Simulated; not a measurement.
# Optical response of a layer of CaH2O2 (model structure)

Wanted: the polarisability per area and the absorbance of a CaH2O2 (model structure) sheet. The structure is a model built here, which may or may not match a known phase.

Method: DFT, PBE, plane-wave PAW, default files, scalar-relativistic, independent-particle optical response without local fields.

## Step 1: Starting point

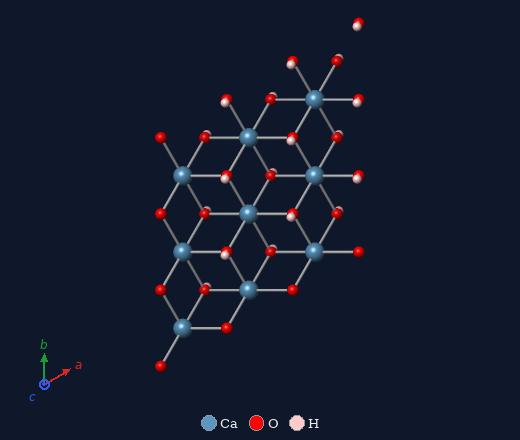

The cell as given, from above (calcium blue, oxygen red, hydrogen pink). 3×3×1 cells are drawn. Some periodic images of atoms are drawn too.

The cell holds 5 atoms: 1 Ca, 2 O and 2 H. Its edges and angles: a = 3.444 Å, b = 3.444 Å, c = 32.502 Å, α = 90.0°, β = 90.0°, γ = 60.0°. All Mg replaced by Ca in a single layer of MgH2O2. Vacuum lies along c. The height across the vacuum is the one that the program set for its solve, not the one typed.

As a file:

```cif
data_structure
_symmetry_space_group_name_H-M 'P 1'
_symmetry_Int_Tables_number 1
_cell_length_a 3.4440
_cell_length_b 3.4440
_cell_length_c 32.5021
_cell_angle_alpha 90.000
_cell_angle_beta 90.000
_cell_angle_gamma 60.000
_cell_volume 333.86
loop_
_atom_site_label
_atom_site_type_symbol
_atom_site_fract_x
_atom_site_fract_y
_atom_site_fract_z
_atom_site_occupancy
Ca1 Ca 0.33330 0.33330 0.30732 1
O2 O 0.00000 0.00000 0.34250 1
O3 O 0.66660 0.66660 0.27214 1
H4 H 0.97170 0.97170 0.37425 1
H5 H 0.69490 0.69490 0.24039 1
```

## Step 2: Relaxation

The structure was built or cut out here, so it is relaxed before any spectrum is computed.

This step: DFT, PBE, plane-wave PAW, default files, scalar-relativistic, relaxation.

input.yaml reads:

```yaml
crystal:
  lattice:
    - [3.44400597, 0.0, 0.0]
    - [1.72200299, 2.98259666, 0.0]
    - [0.0, 0.0, 19.9770838]
  atoms:
    - { symbol: Ca, position: [0.3333, 0.3333, 0.5] }
    - { symbol: O, position: [0.0, 0.0, 0.55723779] }
    - { symbol: O, position: [0.6666, 0.6666, 0.44276221] }
    - { symbol: H, position: [0.9717, 0.9717, 0.60890099] }
    - { symbol: H, position: [0.6949, 0.6949, 0.39109901] }
  periodic: [true, true, false]
kpoints:
  mp_grid: { grid: [9, 9, 1] }
scf:
  occupations: { method: fermi_dirac, width: 0.05 }
hamiltonian:
  xc: pbe
  pseudopotentials: { kind: paw }
output:
  forces: true
  stress: true
relax:
  f_tol: 0.02
  max_steps: 50
  cell: {}
```

Command:

```
$ dft run input.yaml --threads 4 --pin off --max-ram 8192MiB --backend cpu --events-out ev --progress --plain --runs-dir out
```

Numbers of over 12 decimals in the logs are rounded to 6 here.

The program printed:

```text
Warning: crystal.periodic: the lattice vector that does not repeat stood 0.000° off the slab's normal, 19.977 Å along it as the deck builds it. The run solves the slab on a vector along the normal, 32.502 Å long, with every atom where it was (on the deck's vector they left 15.63 Å outside them, and the widest stretch free of ions among them is 1.14 Å). A fractional position that the run reports is one of the run's ce [...]
crystal.periodic: the lattice vector that does not repeat stood 0.000° off the slab's normal, 19.977 Å along it as the deck builds it. The run solves the slab on a vector along the normal, 32.502 Å long, with every atom where it was (on the deck's vector they left 15.63 Å outside them, and the widest stretch free of ions among them is 1.14 Å). A fractional position that the run reports is one of the run's cell, which [...]
Engine: dft, x86_64-unknown-linux-gnu
Pseudopotentials: kind: paw
Pseudopotential: Ca, paw, valence charge 10, recommended cutoff 420 eV (normal), Ca.paw
Pseudopotential: O, paw, valence charge 6, recommended cutoff 420 eV (normal), O.paw
Pseudopotential: H, paw, valence charge 1, recommended cutoff 420 eV (normal), H.paw
Functional definition: PBE
  parameter kappa = 0.804
  parameter beta = 0.066725
  exchange = pbe_x(kappa = kappa, mu = beta*pi^2/3)
  correlation = pbe_c(beta = beta)
Crystal: 5 atoms, lattice volume = 333.864 Å³
Basis set: ecut = 420 eV, 6505 PW (Γ), exchange–correlation on 48×48×450 points (8 copies of the dense FFT grid, shifted against one another)
Bands: 17, of which v1, the nominal top of the filled ones, is band 12 counted from 1 (11 counted from 0)
Symmetry: 4 space group operations
Space group: C2/m (ITA 12), of the structure as read, at distance tolerance 6.9e-5 Å
k-points: 25 of 81
Non-local potential: Ca, projectors of the file, l = 0: 3, l = 1: 2, l = 2: 2
Non-local potential: O, projectors of the file, l = 0: 2, l = 1: 2, l = 2: 1
Non-local potential: H, projectors of the file, l = 0: 2, l = 1: 1
PAW form: soft (Blöchl's): semilocal exchange-correlation on the pseudo side does not see the compensation charge
PAW one-centre angular grid: Ca, 110 points (default); XC on 64 Gauss nodes
PAW one-centre angular grid: O, 110 points (default); XC on 64 Gauss nodes
PAW one-centre angular grid: H, 110 points (default); XC on 64 Gauss nodes
Initial density: superposition of atomic densities (neutral atoms: chi_scale 0, normalization atom), corrected by the library's trained network
Initial wavefunctions: pseudopotential atomic-orbital guess
Functional: x = pbe(κ = 0.804, μ = 0.219515), c = pbe(β = 0.066725)
SCF iter   1: F=—  HF=-2987.424472 eV  |F-HF|=—  |Δ(HF+E_count)|=         —  Δρ=9.32e-4  dr2=3.95e-3  ethr=1.77e-3  ⟨swp⟩=12.4  Hψ=3645  notcnv=0
preconditioner: auto → Resta (q_TF=auto, 1.759 Å⁻¹)  ε∞=1.4  [insulator: Δε(μ)=3.395 eV  Ē_g=15.409 eV  σ=0.050 eV  W_gap=1.00  n_scr=18 (ndim 8)  ℏωp=9.5 eV  f_vac=0.806  D(μ)=0.00/eV (n_scr^D=0)  ε∞_Penn≈1.4  vacuum switching on, ρ_ref=1.7e-2 e/Å³]
SCF iter   2: F=—  HF=-2987.426890 eV  |F-HF|=—  |Δ(HF+E_count)|=   2.42e-3  Δρ=5.84e-4  dr2=1.41e-3  ethr=1.65e-5  ⟨swp⟩=2.4  Hψ=958  notcnv=0  defer=21
SCF iter   3: F=—  HF=-2987.427091 eV  |F-HF|=—  |Δ(HF+E_count)|=   2.01e-4  Δρ=3.12e-4  dr2=3.63e-4  ethr=5.89e-6  ⟨swp⟩=2.8  Hψ=803  notcnv=0  defer=21
SCF iter   4: F=—  HF=-2987.427221 eV  |F-HF|=—  |Δ(HF+E_count)|=   1.30e-4  Δρ=9.23e-5  dr2=4.99e-5  ethr=1.51e-6  ⟨swp⟩=2.0  Hψ=622  notcnv=0  defer=21
SCF iter   5: F=—  HF=-2987.427129 eV  |F-HF|=—  |Δ(HF+E_count)|=   9.23e-5  Δρ=5.07e-5  dr2=7.74e-6  ethr=2.08e-7  ⟨swp⟩=2.0  Hψ=633  notcnv=0  defer=25
SCF iter   6: F=—  HF=-2987.427127 eV  |F-HF|=—  |Δ(HF+E_count)|=   1.39e-6  Δρ=8.86e-6  dr2=2.21e-7  ethr=3.22e-8  ⟨swp⟩=3.3  Hψ=819  notcnv=0  defer=25
SCF iter   7: F=-2987.427127 eV  HF=-2987.427127 eV  |F-HF|=2.21e-9  |Δ(HF+E_count)|=   1.09e-7  Δρ=1.31e-6  dr2=7.87e-9  ethr=4.17e-10  ⟨swp⟩=5.3  Hψ=1589  notcnv=0
SCF 1 converged in 7 iterations: F = -2987.427127 eV  dr2 = 7.87e-9
  greatest PAW one-centre occupation: 0.996 electrons in one spin orbital (limit 2), on the Ca atom at site 0 (counted from 0), in its partial waves of l = 0
relax step   1: F+E_penalty+E_count = -2987.42712744 eV  Δ(F+E_penalty+E_count) = +0.000e0 eV  max|allowed force component| = 3.473e0 eV/Å  Δτ_max = 0.0000 Å  P = +4.849 N/m  Ω = 333.864 Å³  fix = [c, alpha, beta]  reactions: c +0.000 N/m; alpha +0.000, beta +0.000 N/m/rad  (7 SCF iters, dr2 threshold 1.00e-7 eV, accepted)
Crystal: 5 atoms, lattice volume = 354.121 Å³
Basis set: ecut = 420 eV, 6871 PW (Γ), exchange–correlation on 48×48×450 points (8 copies of the dense FFT grid, shifted against one another)
Initial density: handed on by an earlier stage of this run
Initial wavefunctions: those handed on with the density
iter 1 solved again at ethr=2.88e-4 eV; its pass at ethr=3.10e-3 eV (dr2=6.92e-2 eV) is discarded
SCF iter   1: F=—  HF=-2987.805617 eV  |F-HF|=—  |Δ(HF+E_count)|=         —  Δρ=5.14e-3  dr2=6.92e-2  ethr=2.88e-4  ⟨swp⟩=2.1  Hψ=2958  notcnv=0
preconditioner: auto → Resta (q_TF=auto, 1.742 Å⁻¹)  ε∞=1.4  [insulator: Δε(μ)=3.507 eV  Ē_g=15.293 eV  σ=0.050 eV  W_gap=1.00  n_scr=18 (ndim 8)  ℏωp=9.3 eV  f_vac=0.817  D(μ)=0.00/eV (n_scr^D=0)  ε∞_Penn≈1.4  vacuum switching on, ρ_ref=1.7e-2 e/Å³]
SCF iter   2: F=—  HF=-2987.787154 eV  |F-HF|=—  |Δ(HF+E_count)|=   1.85e-2  Δρ=2.27e-3  dr2=6.43e-3  ethr=2.88e-4  ⟨swp⟩=3.5  Hψ=865  notcnv=0  defer=2
SCF iter   3: F=—  HF=-2987.787677 eV  |F-HF|=—  |Δ(HF+E_count)|=   5.22e-4  Δρ=8.66e-4  dr2=1.07e-3  ethr=2.68e-5  ⟨swp⟩=2.4  Hψ=772  notcnv=0  defer=6
SCF iter   4: F=—  HF=-2987.788011 eV  |F-HF|=—  |Δ(HF+E_count)|=   3.34e-4  Δρ=4.60e-4  dr2=6.73e-4  ethr=4.47e-6  ⟨swp⟩=2.0  Hψ=655  notcnv=0  defer=8
SCF iter   5: F=—  HF=-2987.787868 eV  |F-HF|=—  |Δ(HF+E_count)|=   1.42e-4  Δρ=6.44e-5  dr2=7.28e-6  ethr=2.81e-6  ⟨swp⟩=2.4  Hψ=629  notcnv=0  defer=8
SCF iter   6: F=—  HF=-2987.787782 eV  |F-HF|=—  |Δ(HF+E_count)|=   8.58e-5  Δρ=1.60e-5  dr2=4.38e-7  ethr=2.08e-9  ⟨swp⟩=4.2  Hψ=2048  notcnv=0
SCF iter   7: F=-2987.787782 eV  HF=-2987.787782 eV  |F-HF|=3.58e-9  |Δ(HF+E_count)|=   7.54e-8  Δρ=2.19e-6  dr2=6.81e-9  ethr=1.82e-9  ⟨swp⟩=2.4  Hψ=1401  notcnv=0
SCF 2 converged in 7 iterations: F = -2987.787782 eV  dr2 = 6.81e-9
  greatest PAW one-centre occupation: 0.995 electrons in one spin orbital (limit 2), on the Ca atom at site 0 (counted from 0), in its partial waves of l = 0
[...]
preconditioner: auto → none  [insulator: Δε(μ)=3.808 eV  Ē_g=15.576 eV  σ=0.050 eV  W_gap=1.00  n_scr=16 (ndim 8)  ℏωp=9.1 eV  f_vac=0.820  D(μ)=0.00/eV (n_scr^D=0)  ε∞_Penn≈1.3]
SCF iter   2: F=—  HF=-2987.814199 eV  |F-HF|=—  |Δ(HF+E_count)|=   1.85e-3  Δρ=2.33e-3  dr2=6.82e-3  ethr=1.09e-4  ⟨swp⟩=2.6  Hψ=715  notcnv=0
SCF iter   3: F=—  HF=-2987.814306 eV  |F-HF|=—  |Δ(HF+E_count)|=   1.07e-4  Δρ=1.21e-3  dr2=2.70e-3  ethr=2.75e-5  ⟨swp⟩=2.4  Hψ=744  notcnv=0
SCF iter   4: F=—  HF=-2987.813945 eV  |F-HF|=—  |Δ(HF+E_count)|=   3.61e-4  Δρ=1.39e-4  dr2=3.83e-5  ethr=1.09e-5  ⟨swp⟩=2.1  Hψ=664  notcnv=0  defer=2
SCF iter   5: F=—  HF=-2987.813842 eV  |F-HF|=—  |Δ(HF+E_count)|=   1.03e-4  Δρ=4.85e-5  dr2=3.03e-6  ethr=1.54e-7  ⟨swp⟩=3.3  Hψ=791  notcnv=0  defer=3
SCF iter   6: F=-2987.813843 eV  HF=-2987.813843 eV  |F-HF|=2.57e-8  |Δ(HF+E_count)|=   8.73e-7  Δρ=7.30e-6  dr2=1.02e-7  ethr=2.02e-9  ⟨swp⟩=5.6  Hψ=1633  notcnv=0
SCF 3 converged in 6 iterations: F = -2987.813843 eV  dr2 = 1.02e-7
relax step   3: F+E_penalty+E_count = -2987.81384315 eV  Δ(F+E_penalty+E_count) = -2.606e-2 eV  max|allowed force component| = 4.600e-1 eV/Å  Δτ_max = 0.0615 Å  P = +0.091 N/m  Ω = 365.996 Å³  energy of the carried Pulay correction = -1.858e-2 eV  fix = [c, alpha, beta]  reactions: c +0.000 N/m; alpha +0.000, beta +0.000 N/m/rad  (6 SCF iters, dr2 threshold 5.00e-7 eV, accepted)
[...]
relax step   4: F+E_penalty+E_count = -2987.82457664 eV  Δ(F+E_penalty+E_count) = -1.073e-2 eV  max|allowed force component| = 3.909e-2 eV/Å  Δτ_max = 0.0942 Å  P = +0.041 N/m  Ω = 365.175 Å³  energy of the carried Pulay correction = -1.813e-2 eV  fix = [c, alpha, beta]  reactions: c +0.000 N/m; alpha -0.000, beta -0.000 N/m/rad  (6 SCF iters, dr2 threshold 5.00e-7 eV, accepted)
[...]
relax step   5: F+E_penalty+E_count = -2987.82572006 eV  Δ(F+E_penalty+E_count) = -1.143e-3 eV  max|allowed force component| = 1.065e-3 eV/Å  Δτ_max = 0.0082 Å  P = -0.006 N/m  Ω = 365.098 Å³  energy of the carried Pulay correction = -1.808e-2 eV  fix = [c, alpha, beta]  reactions: c -0.000 N/m; alpha +0.000, beta +0.000 N/m/rad  (6 SCF iters, dr2 threshold 9.55e-8 eV, accepted)
[...]
relax step   6: F+E_penalty+E_count = -2987.85838978 eV  Δ(F+E_penalty+E_count) = -3.267e-2 eV  max|allowed force component| = 5.683e-3 eV/Å  Δτ_max = 0.0000 Å  P = +0.514 N/m  Ω = 365.098 Å³  fix = [c, alpha, beta]  reactions: c +0.000 N/m; alpha +0.000, beta +0.000 N/m/rad  stress off target by 5.21e-1 N/m on what of the cell is left free  SCF on the basis re-selected at this cell (its energy is not comparable with the rows above)  (7 SCF iters)
[...]
relax step   7: F+E_penalty+E_count = -2987.85809943 eV  Δ(F+E_penalty+E_count) = +2.904e-4 eV  max|allowed force component| = 3.193e-2 eV/Å  Δτ_max = 0.0097 Å  P = +0.093 N/m  Ω = 369.988 Å³  energy of the carried Pulay correction = -3.001e-3 eV  fix = [c, alpha, beta]  reactions: c +0.000 N/m; alpha +0.000, beta +0.000 N/m/rad  (6 SCF iters, dr2 threshold 3.30e-7 eV, accepted)
[...]
relax step   8: F+E_penalty+E_count = -2987.85765203 eV  Δ(F+E_penalty+E_count) = +4.474e-4 eV  max|allowed force component| = 1.539e-3 eV/Å  Δτ_max = 0.0005 Å  P = +0.003 N/m  Ω = 370.808 Å³  energy of the carried Pulay correction = -3.534e-3 eV  fix = [c, alpha, beta]  reactions: c +0.000 N/m; alpha +0.000, beta +0.000 N/m/rad  (5 SCF iters, dr2 threshold 6.37e-8 eV, accepted)
iter 1 solved again at ethr=1.12e-6 eV; its pass at ethr=3.10e-3 eV (dr2=2.69e-4 eV) is discarded
SCF iter   1: F=—  HF=-2987.859798 eV  |F-HF|=—  |Δ(HF+E_count)|=         —  Δρ=7.68e-5  dr2=1.86e-6  ethr=1.12e-6  ⟨swp⟩=4.1  Hψ=4847  notcnv=0
preconditioner: auto → none  [insulator: Δε(μ)=3.707 eV  Ē_g=15.484 eV  σ=0.050 eV  W_gap=1.00  n_scr=16 (ndim 8)  ℏωp=9.0 eV  f_vac=0.813  D(μ)=0.00/eV (n_scr^D=0)  ε∞_Penn≈1.3]
SCF iter   2: F=—  HF=-2987.860659 eV  |F-HF|=—  |Δ(HF+E_count)|=   8.61e-4  Δρ=3.75e-5  dr2=6.27e-7  ethr=7.74e-9  ⟨swp⟩=3.1  Hψ=860  notcnv=0
SCF iter   3: F=—  HF=-2987.861022 eV  |F-HF|=—  |Δ(HF+E_count)|=   3.63e-4  Δρ=1.73e-5  dr2=1.86e-7  ethr=2.61e-9  ⟨swp⟩=2.4  Hψ=653  notcnv=0
SCF iter   4: F=—  HF=-2987.861167 eV  |F-HF|=—  |Δ(HF+E_count)|=   1.45e-4  Δρ=1.89e-6  dr2=7.42e-9  ethr=7.77e-10  ⟨swp⟩=2.8  Hψ=739  notcnv=0
SCF iter   5: F=—  HF=-2987.861170 eV  |F-HF|=—  |Δ(HF+E_count)|=   3.03e-6  Δρ=6.06e-7  dr2=3.38e-10  ethr=3.09e-11  ⟨swp⟩=2.9  Hψ=798  notcnv=0
SCF iter   6: F=-2987.861170 eV  HF=-2987.861170 eV  |F-HF|=4.46e-8  |Δ(HF+E_count)|=   6.53e-7  Δρ=1.10e-7  dr2=2.42e-11  ethr=1.00e-12  ⟨swp⟩=5.9  Hψ=2450  notcnv=0
SCF 9 converged in 6 iterations: F = -2987.861170 eV  dr2 = 2.42e-11
relax step   9: F+E_penalty+E_count = -2987.86117046 eV  Δ(F+E_penalty+E_count) = -3.518e-3 eV  max|allowed force component| = 8.671e-4 eV/Å  Δτ_max = 0.0000 Å  P = +0.022 N/m  Ω = 370.808 Å³  fix = [c, alpha, beta]  reactions: c +0.000 N/m; alpha +0.000, beta +0.000 N/m/rad  stress off target by 2.28e-2 N/m on what of the cell is left free  SCF on the basis re-selected at this cell (its energy is not comparable with the rows above)  (6 SCF iters)
basis re-selected at this cell: Δ(F+E_penalty+E_count) = -3.518e-3 eV, ΔP = +0.019 N/m vs the last step (what re-selecting the basis moved, of the pressure what is left beyond the Pulay correction that the steps carried, after the strain that the cell walked since its last selection, with what the two solves' SCF thresholds leave and, on support functions, any second-order correction that the steps lacked; it is no m [...]
SCF converged after 6 iterations
Free energy (F): -2987.861170 eV
Harris-Foulkes:  -2987.861170 eV  (|F-HF|=4.46e-8)
Internal energy: -2987.861170 eV  (E = F + TS)
E sigma→0 (E₀):  -2987.861170 eV
Fermi energy:    -3.025150 eV
--- Per-component energies (eV) ---
  E_band       = -392.267771
  E_kinetic    = 658.325634
  E_local      = -33029.375003  (includes V_loc(G=0)·N_el)
  E_nonlocal   = 163.127259
  E_hartree    = 16168.763921
  E_xc         = -303.771642
  E_vxc        = -383.810319  (∫ρ·V_xc dr)
  E_paw        = -1176.256476  (= ΣΔE_a)
  E_vpaw       = -138.065468  (= ΣTr[D̂ρ^β])
  E_aug_tail   = 0.002349  (compensation charges beyond the density's cutoff)
  E_ewald      = 14531.322788
  E_smearing   = -0.000000  (= −TS)
  E_closure    = 0.000000  (closes the sum)
  Σ components = -2987.861170   (vs F -2987.861170, Δ=0.00e0)
--- Forces (eV/Å), atoms counted from 1 ---
  atom   1  Ca    -0.00000000     0.00000000     0.00000000
  atom   2  O     -0.00001133    -0.00000654    -0.00086708
  atom   3  O      0.00001133     0.00000654     0.00086708
  atom   4  H     -0.00000401    -0.00000232     0.00050151
  atom   5  H      0.00000401     0.00000232    -0.00050151
  max |Σ_I F_I| component: 1.08e-19 eV/Å
--- 2D stress c σ (N/m, compression-positive) ---
        0.022208       0.000997      -0.000000
        0.000997       0.021057      -0.000000
       -0.000000      -0.000000       0.000000
  P = ½ c Tr σ = 0.0216 N/m
--- Relaxed structure (7 steps of the walk, 7 accepted, 2 SCFs on fresh bases) ---
  F+E_penalty+E_count = -2987.86117046 eV   max|allowed force component| = 8.671e-4 eV/Å   (the final SCF, on the basis selected at the relaxed cell)
  cell:  # Å, volume = 370.8076 Å³
    - [3.629492, -0.000107475, 0]
    - [1.814653, 3.143286, 0]
    - [0, 0, 32.502097]
  atoms:
    - { symbol: Ca, position: [0.333300, 0.333300, 0.307320] }
    - { symbol: O, position: [-3.895819920226402e-5, -3.895819920226391e-5, 0.342191] }
    - { symbol: O, position: [0.666639, 0.666639, 0.272449] }
    - { symbol: H, position: [0.999964, 0.999964, 0.371933] }
    - { symbol: H, position: [0.666636, 0.666636, 0.242707] }
```

Wall time 14 s (4 threads of Intel Xeon Platinum 8375C at 2.90GHz (Ice Lake), shared host); peak memory 0.78 GiB; 51 s of CPU time.

With the open boundary the program solves in a cell lengthened to 32.5 Å along the normal; volumes below are of that cell.

Relaxation path:

| step | energy less that of the first step (eV) | largest force component (eV/Å) | volume (Å³) |
| --- | --- | --- | --- |
| 1 | 0.0000 | 3.4733 | 333.86 |
| 2 | -0.3607 | 1.1156 | 354.12 |
| 3 | -0.3867 | 0.4600 | 366.00 |
| 4 | -0.3974 | 0.0391 | 365.18 |
| 5 | -0.3986 | 0.0011 | 365.10 |
| 6* | -0.4313 | 0.0057 | 365.10 |
| 7 | -0.4310 | 0.0319 | 369.99 |
| 8 | -0.4305 | 0.0015 | 370.81 |
| 9* | -0.4340 | 0.0009 | 370.81 |

Relaxation steps marked * repeat the geometry before them on a plane-wave basis chosen anew for their cell, so energy and pressure can jump there.

The run keeps the 4 symmetry operations that it works with, so distortions that break them were not tested.

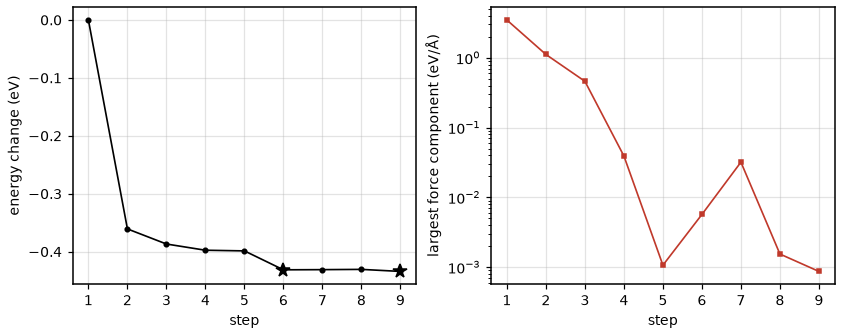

Energy and largest force along the relaxation. Stars mark steps on a basis chosen anew.

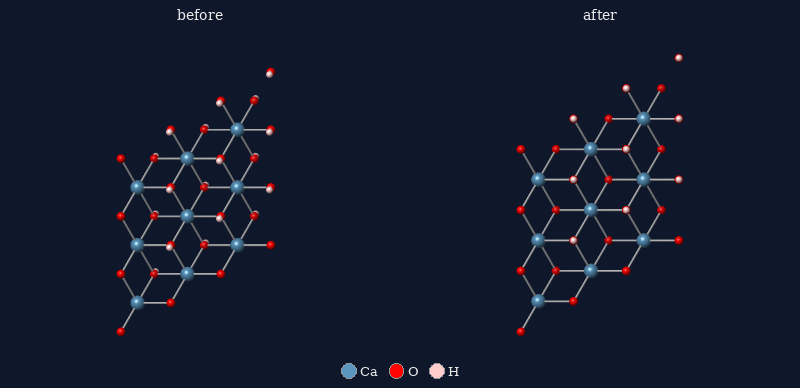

Before and after, at one scale.

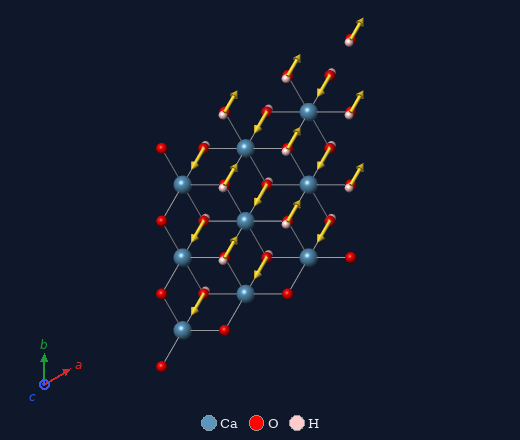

Displacements in the relaxation, exaggerated, measured against the changing cell; the longest in the cell stands for 0.19 Å. 3×3×1 cells are drawn. Some periodic images of atoms are drawn too.

| cell as run | before | after | change |
| --- | --- | --- | --- |
| a (Å) | 3.444 | 3.629 | +5.4 % |
| b (Å) | 3.444 | 3.629 | +5.4 % |

The atoms that moved most (Å, along periodic axes as changes of fractional coordinates times the final cell, across vacuum about the mean position):

```csv
atom,dx,dy,dz,length
H4,0.154,0.089,-0.075,0.193
H5,-0.154,-0.089,0.075,0.193
O2,0.000,0.000,-0.010,0.010
O3,0.000,0.000,0.010,0.010
```

The relaxed structure:

```cif
data_structure
_symmetry_space_group_name_H-M 'P 1'
_symmetry_Int_Tables_number 1
_cell_length_a 3.6295
_cell_length_b 3.6295
_cell_length_c 32.5021
_cell_angle_alpha 90.000
_cell_angle_beta 90.000
_cell_angle_gamma 60.003
_cell_volume 370.81
loop_
_atom_site_label
_atom_site_type_symbol
_atom_site_fract_x
_atom_site_fract_y
_atom_site_fract_z
_atom_site_occupancy
Ca1 Ca 0.33330 0.33330 0.30732 1
O2 O 0.99996 0.99996 0.34219 1
O3 O 0.66664 0.66664 0.27245 1
H4 H 0.99996 0.99996 0.37193 1
H5 H 0.66664 0.66664 0.24271 1
```

The relaxation ends with a largest force component of 8.7e-4 eV/Å.

(Part 1 of 2 ends here.)

[Logs are printed without paths, hosts, clocks, repeated set-up lines and the standing remarks that a program may print on its own settings, such as how far it seeks lower states.]

[Hosts, paths, dates, database ids (printed as entryN), source tags and the programs' standing remarks are cut or masked in the printed files.]
